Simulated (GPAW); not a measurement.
# SiS₂: absorption of a single sheet

A sheet of SiS₂, a = 3.320 Å in the plane. Its cell was built from a single layer of SnS₂, with all Sn replaced by Si. The run used revPBE in GPAW, with local fields in the random-phase approximation (RPA), on a mesh of 24 × 24 × 1 k-points, with Lorentzian lines of 0.20 eV full width, widened afterwards by a Gaussian of 0.27 eV to dampen the ripples of the k-mesh. The curve is for a free sheet in a vacuum, with light falling on it at a right angle.

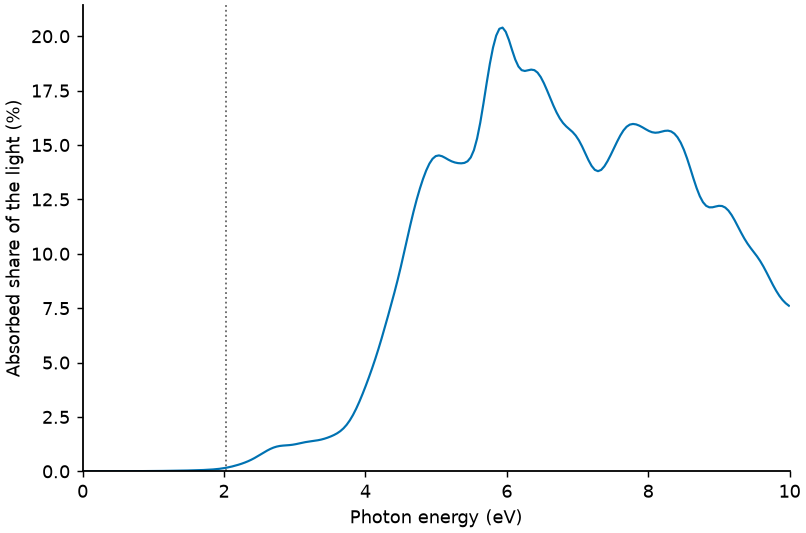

The dotted line marks the smallest vertical gap on the mesh, 2.03 eV. In the range drawn absorption is strongest at 5.9 eV, where the sheet takes up 20.4 % of the light. The first maximum lies at 5.0 eV with 14.5 %. At 3 eV it absorbs 1.2 %.

Small bumps, above all near the onset, can be left over from the k-mesh. The attraction between electron and hole, which binds excitons especially strongly in sheets, is left out. The smallest gap of all, 1.46 eV on the mesh, is indirect; the weak absorption that sets in there needs phonons and is missing here. revPBE as a rule gives too small a gap, which the missing attraction, strong in sheets, offsets in part. Whether the sheet is stable in this form isn't tested.

Values given without a source come from calculations.

Wall times in the study that this comes from, which may hold more runs than are used here (GPAW, revPBE, SiS2, 3 atoms, cutoff 400 eV), all on 1 thread of Arm Neoverse V2, shared host:

| run | k-mesh | local-field cutoff | wall time |
| --- | --- | --- | --- |
| SCF | 8×8×1 | – | 6.4 s |
| states at fixed density | 24×24×1 | – | 2.9 min |
| dielectric function | 24×24×1 | 80 eV | 52 s |

Each time is that of one step. Some steps read the files of earlier runs, which need not all be listed here.
